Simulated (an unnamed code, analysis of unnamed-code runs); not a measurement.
# V_H (0) in a 72-atom cell of MgH2 (P4_2/mnm), part 2 of 2

Aim: the structure, spin and electronic states of V_H in MgH2 (P4_2/mnm) with charge 0. The model is a cell of 72 host atoms with 1 H taken out.

unnamed code; plane-wave PAW DFT, PBEsol; relaxation and single points of a defect supercell.

So far: Set-up; Relaxation, PBEsol.

## 3. Single point

Level of this step: plane-wave PAW DFT, PBEsol; single point of a neutral defect supercell on the structure relaxed with PBEsol (unnamed code).

This run also reports how far each state near the gap is spread, and the spin density at the nuclei.

The input, q0_M1.point/input.yaml:

```yaml
crystal:
  checkpoint: "../q0_M1.relax_smeared.run"
  host: checkpoint
basis:
  ecutwfc: 520
  xc_grid: 2
hamiltonian:
  xc: pbesol
kpoints:
  mp_grid: { grid: [1, 1, 1] }
magnetization:
  spin_polarized: true
  initial_magnetization: 1
  spin_locking: { lock_magnetization: hard }
scf:
  occupations: { method: fermi_dirac, width: 0.01 }
  max_iter: 60
output:
  forces: true
  eigenvalues: true
  charged_corrections:
    epsilon: [4.16, 4.16, 4.21]
    static_epsilon: [11.89, 11.89, 8.5]
    defect_position: [0.402228, 0.597772, 0.5]
  eigenstates: { localisation: true }
  populations: true
  efg: {}
  band_densities: [{ bands: [v1, v1] }, { bands: [c1, c1] }]
  write_density: true
  write_potential: true
  volumetric_format: npy
checkpoint:
  read: "../q0_M1.relax_smeared.run"
  write: "../q0_M1.point.run"
  compress: false
  write_wavefunctions: false
  write_every: 100000
```

Run with:

```bash
$ dft run input.yaml --threads 4 --pin off --max-ram 7536MiB --backend cpu --events-out ev --progress --plain --runs-dir out
```

Numbers of over 12 decimals in the logs are rounded to 6 here.

The log of the run:

```text
[...]
crystal.checkpoint: the structure is that of <dir>, a `relax` run, at its step 5: its result, under pbesol at a charge of 0 e; 71 atoms read, 0 with a starting moment; crystal.structure_sha256 for this input is
[...]
Crystal: 71 atoms, lattice volume = 723.489 Å³
Basis set: ecut = 520 eV, 19501 PW (Γ), exchange–correlation on 144×144×144 points (8 copies of the dense FFT grid, shifted against one another)
Bands: 215, of which v1, the nominal top of the filled ones, is band 144 counted from 1 (143 counted from 0)
Symmetry: 1 space group operations
[...]
k-points: 1
[...]
Starting moments: Σ|m| = 1 μB on 71 of 71 sites; this step starts from the density that it was given
[...]
SCF iter   1: F=—  HF=-46635.262109 eV  |F-HF|=—  |Δ(HF+E_count)|=         —  Δρ=3.89e-7 (↑3.57e-7 ↓3.89e-7)  dr2=3.71e-9  dr2_m=6.44e-11  M=1.000 μB ∫|m|=1.053 μB  β_m=0.30  ethr=4.09e-12  ⟨swp⟩=5.0  Hψ=1049  notcnv=0
[...]
SCF iter   2: F=-46635.262109 eV  HF=-46635.262109 eV  |F-HF|=1.23e-9  |Δ(HF+E_count)|=  8.80e-10  Δρ=2.85e-7 (↑2.61e-7 ↓2.85e-7)  dr2=2.10e-9  dr2_m=3.79e-11  M=1.000 μB ∫|m|=1.053 μB  ethr=1.29e-12  ⟨swp⟩=5.0  Hψ=1394  notcnv=0
SCF 1 converged in 2 iterations: F = -46635.262109 eV  dr2 = 2.10e-9
[...]
SCF converged after 2 iterations
Magnetization: 1.0000 μB (144.0000 up, 143.0000 down)
Absolute magnetization: 1.0528 μB (∫|ρ↑−ρ↓|, with the PAW one-centre terms)
[...]
Per-site moments (μB) at R_I (Å): [(0.000906896, 0.795325), (0.000463019, 0.794420), (0.00192766, 0.797438), [... 68 left out ...]
Free energy (F): -46635.262109 eV
[...]
Internal energy: -46635.262109 eV  (E = F + TS)
E sigma→0 (E₀):  -46635.262109 eV
Fermi energy:    4.794518 (↑ 5.319516, ↓ 3.461787) eV
[...]
--- Forces (eV/Å), atoms counted from 1 ---
  atom   1  Mg     0.00045403     0.00054778     0.00060436
  atom   2  Mg     0.00024737    -0.00020336     0.00022919
  [... 22 atoms left out ...]
  atom  25  Mg     0.00202763    -0.00222132    -0.00040471
  [... 1 atom left out ...]
  atom  27  H      0.00015807     0.00054668    -0.00057692
  atom  28  H     -0.00074534    -0.00021716    -0.00043847
  [... 3 atoms left out ...]
  atom  32  H     -0.00030614     0.00067286     0.00015175
  [... 1 atom left out ...]
  atom  34  H     -0.00051488     0.00058167     0.00025072
  [... 12 atoms left out ...]
  atom  47  H      0.00124806    -0.00143134     0.00016590
  [... 13 atoms left out ...]
  atom  61  Mg    -0.00100787     0.00106175     0.00187954
  [... 2 atoms left out ...]
  atom  64  H      0.00129586     0.00036003    -0.00038440
  [... 2 atoms left out ...]
  atom  67  Mg    -0.00068702     0.00035860    -0.00168097
  [... 2 atoms left out ...]
  atom  70  H      0.00069027     0.00040808     0.00094232
  [... 1 atom left out ...]
  max |Σ_I F_I| component: 7.05e-6 eV/Å
--- PAW observables at the nuclei: V_zz in 10²¹ V/m², potentials from the cell's mean, atoms counted from 1 ---
  [... 48 lines on atoms farther from the defect left out ...]
  atom  25  Mg V_zz =    -0.827918   η = 0.4809   by run symmetry: allowed
            electrostatic potential = -1096.932071 V   contact ρ = 7762.882910 e/Å³   contact ρ_s (e/Å³): all electrons +0.717353, valence +0.716061
  [... 2 lines on atoms farther from the defect left out ...]
  atom  27  H  V_zz =    -0.543413   η = 0.6108   by run symmetry: allowed
[...]
atom  28  H  V_zz =    -0.543438   η = 0.6104   by run symmetry: allowed
[...]
atom  32  H  V_zz =    -0.543490   η = 0.6108   by run symmetry: allowed
[...]
atom  34  H  V_zz =    -0.543382   η = 0.6113   by run symmetry: allowed
[...]
atom  47  H  V_zz =    -0.516181   η = 0.3859   by run symmetry: allowed
[...]
atom  61  Mg V_zz =    +0.877136   η = 0.1659   by run symmetry: allowed
[...]
atom  64  H  V_zz =    -0.535548   η = 0.6017   by run symmetry: allowed
[...]
atom  67  Mg V_zz =    +0.876019   η = 0.1666   by run symmetry: allowed
[...]
atom  70  H  V_zz =    -0.535557   η = 0.6014   by run symmetry: allowed
[...]
--- Band table (eV) ---
[...]
--- Löwdin populations: 71 sites ---
  site symbol       q [e]    m [muB]
     0     Mg      8.5655     0.0033
     1     Mg      8.5633     0.0003
  [... 22 atoms left out ...]
    24     Mg      8.6892     0.1489
  [... 1 atom left out ...]
    26      H      1.6735     0.0114
    27      H      1.6735     0.0114
  [... 3 atoms left out ...]
    31      H      1.6735     0.0114
  [... 1 atom left out ...]
    33      H      1.6735     0.0114
  [... 12 atoms left out ...]
    46      H      1.6699     0.0387
  [... 13 atoms left out ...]
    60     Mg      8.6910     0.1372
  [... 2 atoms left out ...]
    63      H      1.6733     0.0116
  [... 2 atoms left out ...]
    66     Mg      8.6912     0.1374
  [... 2 atoms left out ...]
    69      H      1.6733     0.0116
  [... 1 atom left out ...]
  spilling = 0.007814 (of n_electrons = 287.000000)
--- Band densities, each state counted as filled ---
  window                                       electrons  max residual (eV)  cut levels
  bands: [v1, v1]                    1.000000 + 1.000000             5.4e-5           0
  bands: [c1, c1]                    1.000000 + 1.000000             7.7e-6           0
```

Wall time 11 s (4 threads of AMD EPYC 9R14 (Zen 4), shared host); peak memory 1.5 GiB; 36 s of CPU time.

States next to the filling edge at the first k-point, on the run's own zero (eigenstates.tsv). The participation number counts the atoms that a state is spread over, of 71; bands count from 0.

```tsv
spin	band	energy (eV)	occupation	participation	largest share on	share
down	137	1.560	1.00	17.6	H57	0.08
down	138	1.562	1.00	17.9	H12	0.12
down	139	1.564	1.00	17.5	H11	0.08
down	140	1.565	1.00	18.5	H29	0.12
down	141	1.566	1.00	17.2	H10	0.14
down	142	1.567	1.00	17.5	H6	0.11
down	143	5.341	0.00	16.6	Mg25	0.13
down	144	6.429	0.00	58.6	H47	0.02
down	145	6.974	0.00	52.9	Mg7	0.03
down	146	6.992	0.00	48.7	Mg19	0.04
down	147	7.003	0.00	37.1	Mg26	0.06
up	138	1.545	1.00	17.6	H39	0.11
up	139	1.549	1.00	19.4	H29	0.11
up	140	1.552	1.00	17.2	H10	0.10
up	141	1.553	1.00	19.7	H65	0.12
up	142	1.559	1.00	17.5	H6	0.09
up	143	4.248	1.00	12.0	Mg25	0.16
up	144	6.391	0.00	59.0	H9	0.02
up	145	6.962	0.00	54.2	Mg2	0.03
up	146	6.980	0.00	47.2	Mg61	0.05
up	147	6.984	0.00	49.5	Mg19	0.03
up	148	6.986	0.00	60.1	Mg60	0.04
```

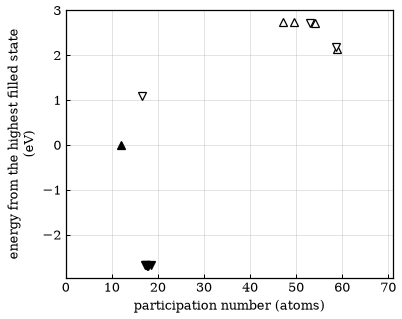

States next to the filling edge at the first k-point: energy against spread. Filled marks are occupied, open marks empty; triangles up and down are the spins.

Under PBEsol at the zone centre alone, the highest filled state is spin up, spread over 12 of 71 atoms, and the lowest empty one, 1.09 eV above it, is spin down, spread over 17 of 71 atoms.

Löwdin populations of the atoms near the centre, and their excess over far atoms of the same element, which can also hold differences between inequivalent host sites (the log counts sites from 0):

```tsv
atom	distance from the centre (Å)	electrons	excess
Mg25	1.91	8.689	0.124
Mg67	1.96	8.691	0.126
Mg61	1.97	8.691	0.125
H47	2.46	1.670	-0.007
H32	2.73	1.673	-0.004
H27	2.73	1.673	-0.004
H34	2.73	1.673	-0.004
H28	2.73	1.673	-0.004
```

The atoms' spheres hold 0.19 of the 1 μB, none over 0.02 μB.

Contact couplings A = (2/3) μ0 ge μB gN μN ρs / (2S h), for each element's most abundant magnetic isotope:

```tsv
atom	isotope	distance from the centre (Å)	contact spin density (e/Å³)	A (MHz)
H47	1H	2.46	0.0515	34.1
Mg67	25Mg	1.96	0.785	-31.9
Mg61	25Mg	1.97	0.783	-31.8
Mg25	25Mg	1.91	0.717	-29.1
H28	1H	2.73	0.0220	14.6
H27	1H	2.73	0.0220	14.5
H34	1H	2.73	0.0220	14.5
H32	1H	2.73	0.0220	14.5
H63	1H	4.48	0.0214	14.2
H10	1H	4.48	0.0214	14.2
```

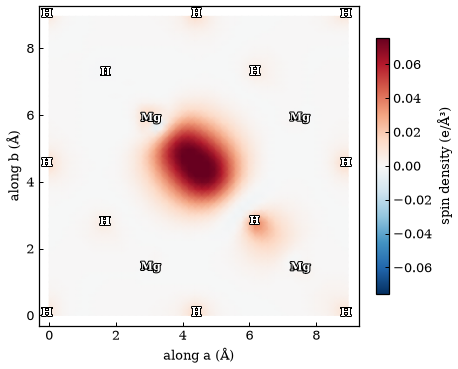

Spin density in the ab plane at fractional z = 0.500, through the centre, with atoms of Mg and H within 0.45 Å of it.

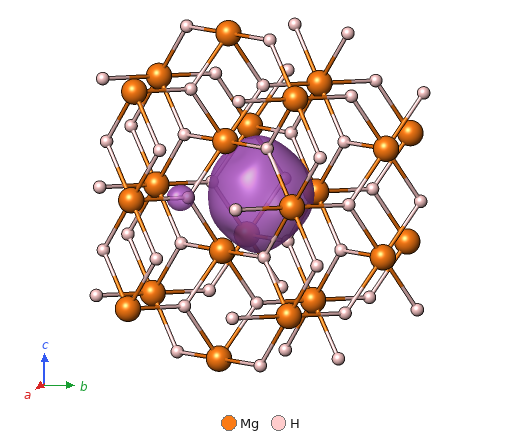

Surface of spin density = 0.019 e/Å³, which holds about 50 % of the integral of its size. Atoms within 5.5 Å of the centre are drawn.

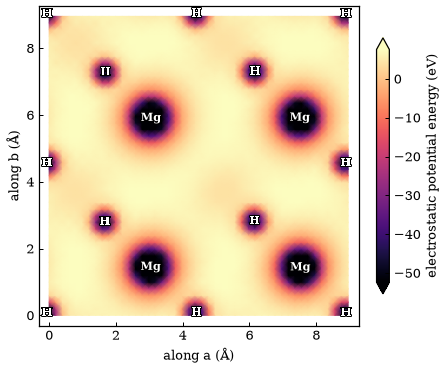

Electrostatic potential energy in the ab plane at fractional z = 0.500, through the centre, with atoms of Mg and H within 0.45 Å of it. With pseudopotentials it is smooth inside the atoms' cores, unlike the true potential.

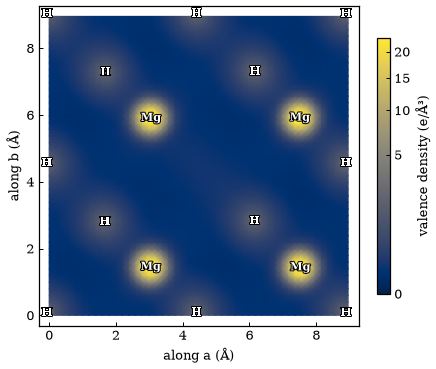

Valence density in the ab plane at fractional z = 0.500, through the centre, with atoms of Mg and H within 0.45 Å of it. It is the smooth field of the valence electrons, not physical close to the nuclei. The colour scale is stretched toward low values.

From the caveats of place-levels on the PBEsol run of this state at the zone centre alone, each cut to its opening words:

- charge 0 (1 μB): its only k-point is the zone centre, where a defect's energies can be off by tenths of an eV or more
- charge 0 (1 μB): flagged: stability check not made

## 4. Summary of results

```yaml
charge: 0
total_moment: 1.00 μB, locked in the input
energy_gained_in_the_first_finished_relaxation_of_this_state_as_set_up: 0.45 eV, from the randomly displaced start
largest_displacement_from_the_ideal_sites: 0.02 Å
atoms_nearest_to_the_centre: Mg 1.91, Mg 1.96, Mg 1.97, H 2.46, H 2.73, H 2.73, H 2.73, H 2.73, H 2.74, H 2.74, H 2.74, H 2.74 Å
highest_filled_state_at_the_first_k_point: spin up, spread over 12 of 71 atoms
lowest_empty_state_at_the_first_k_point: 1.09 eV above it, spin down, spread over 17 of 71 atoms
largest_contact_hyperfine_coupling: 34 MHz (1H, H47)
```

In words: At charge 0 the cell relaxes by 0.45 eV from its start (a figure that depends in part on that start) in its first finished relaxation; after the last one (PBEsol) atoms stand up to 0.02 Å from the ideal sites; at the first k-point the highest filled state is spread over 12 of 71 atoms and the lowest empty one lies 1.09 eV above it. place-levels (PBEsol) holds charge 0 at 1 μB. The energy fell by 0.446 eV from the randomly displaced start; against the sites as typed, H47 ends farthest off, by 0.02 Å, once the mean shift is taken out. Limits: sampling at the zone centre alone can move energies of charged and open-shell states by tenths of an eV or more in cells of this size; the images are only 9.0 Å apart; PBEsol makes the gap too small and tends to spread out bound carriers.

[Logs are printed without paths, hosts, clocks, repeated set-up lines and the standing remarks that a program may print on its own settings, such as how far it seeks lower states.]

[Hosts, paths, dates, database ids (printed as entryN), source tags and the programs' standing remarks are cut or masked in the printed files.]

[A defect's name tells the site on which it was built; relaxed atoms can leave that site.]

[For some hosts the program warned that the k-mesh of the response run may be too coarse for force constants and the static dielectric constant; such warnings are not shown here.]
